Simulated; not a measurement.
Nb3O5: single-point calculation

- system: Nb3O5, multiplicity 2
- method: UKS PBE-D4/def2-TZVP

The geometry comes from this level: PBE0-D4/def2-SVP. Figures and captions count atoms from 1; the log counts them from 0 in places.

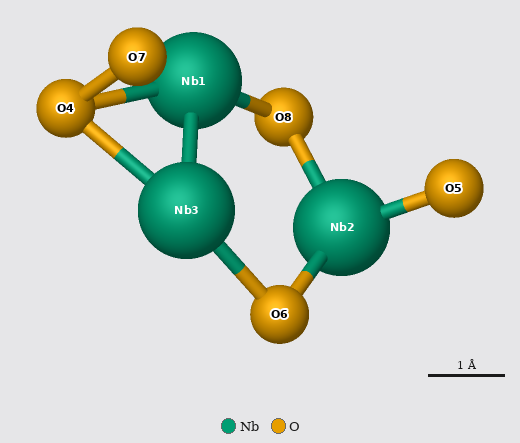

Fig. 1: The structure as given in the input (ball-and-stick view, seen at a tilt; atoms are numbered from 1 in the order of the input). Sticks mark near contacts.

Input
```yaml
crystal:
  periodic: [false, false, false]
  atoms:
    - {symbol: Nb, position_ang: [0.099118, -0.656417, 1.185657]}
    - {symbol: Nb, position_ang: [-1.419360, 1.047216, -0.452117]}
    - {symbol: Nb, position_ang: [0.837002, -0.585226, -0.958659]}
    - {symbol: O, position_ang: [1.394078, -2.112619, 0.401269]}
    - {symbol: O, position_ang: [-0.974573, 2.667016, -0.187223]}
    - {symbol: O, position_ang: [-0.504565, 0.406343, -1.999524]}
    - {symbol: O, position_ang: [2.207445, -0.973562, 0.737293]}
    - {symbol: O, position_ang: [-1.639145, 0.207250, 1.273315]}
basis:
  gaussian: {orbitals: def2-TZVP, initial_orbitals: start.molden}
magnetization: {spin_polarized: true, initial_magnetization: 1}
hamiltonian: {xc: pbe, dispersion: d4}
scf: {omitted_lower_state_checks: [starts]}
output: {forces: true, orbitals: {seedname: orbitals}}
```

Launched with:
```bash
dft run in.yaml --threads 4 --pin off --events-out ev --progress --plain --max-ram 4787MiB
```

Log
```
Functional definition: PBE
  name "PBE"
  cite "Perdew, Burke & Ernzerhof, Phys. Rev. Lett. 77, 3865 (1996) doi:10.1103/PhysRevLett.77.3865"
  parent pbe
  parameter kappa = 0.804
  parameter beta = 0.06672455060314922
  exchange = pbe_x(kappa = kappa, mu = beta*pi^2/3)
  correlation = pbe_c(beta = beta)
these checks for a lower state are left out or cut short: starts
1709 factors; their error is unknown
mean field evaluation 1: about -14888.3641 eV, gradient 9.2e0 eV
mean field evaluation 2: about -14888.7330 eV, gradient 5.0e-1 eV
mean field evaluation 4: about -14888.7787 eV, gradient 1.7e-2 eV
mean field evaluation 8: about -14888.7645 eV, gradient 2.7e-5 eV
mean field evaluation 16: about -14888.7645 eV, gradient 5.7e-6 eV
mean field -14888.76454798 eV, -547.1520051712 hartree, gradient 5.7e-6 eV, S^2 0.752613; 0 other end points of the search recorded, 0 dependent functions left out
the calculation of the forces begins
reference -14888.76462653 eV, -547.1520080577 hartree; 40, 39 occupied and 235, 236 virtual orbitals, 1709 factors
Total energy: -14889.07209814 eV, -547.1633074309 hartree
Atom 0 at     0.099118    -0.656417     1.185657 Å, force    -0.125254    -0.115661     0.313298 eV/Å
Atom 1 at    -1.419360     1.047216    -0.452117 Å, force    -0.724099    -0.993868    -0.015754 eV/Å
Atom 2 at     0.837002    -0.585226    -0.958659 Å, force    -0.011837     0.078790    -0.171768 eV/Å
Atom 3 at     1.394078    -2.112619     0.401269 Å, force    -0.087857    -0.718985    -0.147627 eV/Å
Atom 4 at    -0.974573     2.667016    -0.187223 Å, force     0.390104     1.265130     0.174770 eV/Å
Atom 5 at    -0.504565     0.406343    -1.999524 Å, force     0.223831    -0.061913    -0.614632 eV/Å
Atom 6 at     2.207445    -0.973562     0.737293 Å, force     0.787556     0.369688     0.143531 eV/Å
Atom 7 at    -1.639145     0.207250     1.273315 Å, force    -0.452444     0.176819     0.318182 eV/Å
Dipole moment:    -0.214882    -0.560209    -0.099364 e Å
Checks for a lower state left out: starts
```

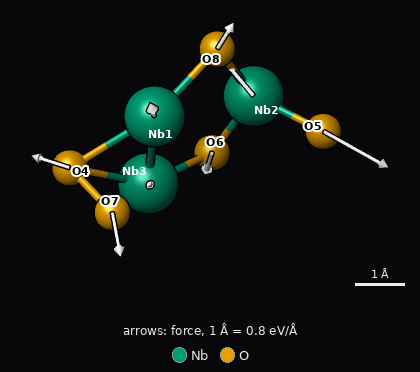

Fig. 2: Forces on the atoms as white arrows (ball-and-stick view, seen at a tilt; atoms are numbered from 1 in the order of the input). The largest act on O5 (1.34 eV/Å); Nb2 (1.23 eV/Å); O7 (0.88 eV/Å); O4 (0.74 eV/Å), among others. The geometry is not a stationary point of this energy.

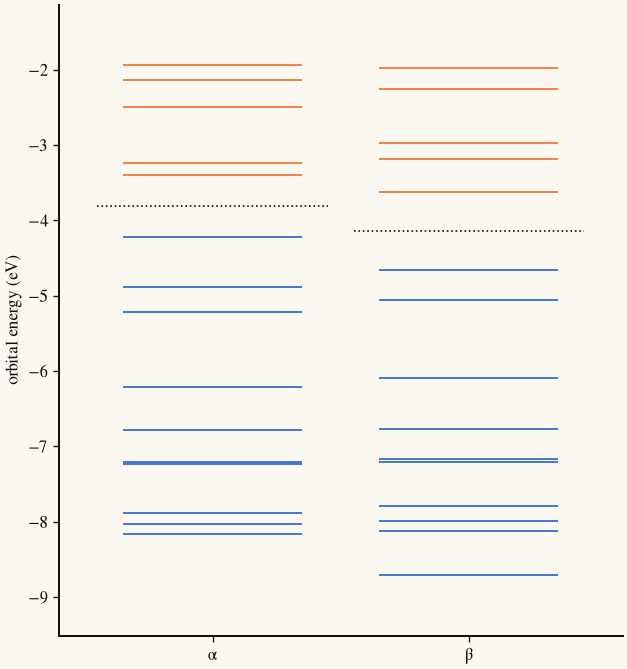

Fig. 3: Orbital energies near the frontier for α and β spins; the dotted line parts filled from empty levels, and levels within 0.02 eV of each other stand side by side. α: highest filled −4.22 eV, lowest empty −3.40 eV, 0.82 eV apart; β: highest filled −4.66 eV, lowest empty −3.63 eV, 1.03 eV apart.

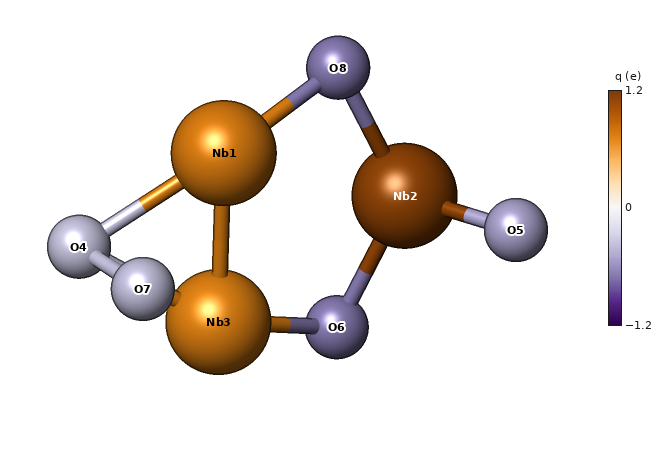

Fig. 4: Mulliken charges, as the colour of each atom (ball-and-stick view, seen at a tilt; atoms are numbered from 1 in the order of the input; Mulliken charges depend strongly on the basis). By element: Nb +0.72 to +1.12 and O −0.68 to −0.34 e.

Results in brief

| quantity | value |
| --- | --- |
| outcome | converged |
| total energy | −14889.0721 eV |
| mean-field energy | −14888.7646 eV |
| dispersion energy | −0.3075 eV |
| ⟨S²⟩ | 0.753 |
| SCF solution under orbital rotations | stable |
| HOMO (either spin) | −4.22 eV |
| LUMO (either spin) | −3.63 eV |
| largest force (length of the vector) | 1.335 eV/Å |
| dipole moment | 2.92 D |
| hardware | 4 threads of Arm Neoverse V2, 23 GiB of memory available, shared host |
| wall time | 13 s (CPU time 50 s) |
| peak memory | 0.58 GiB |
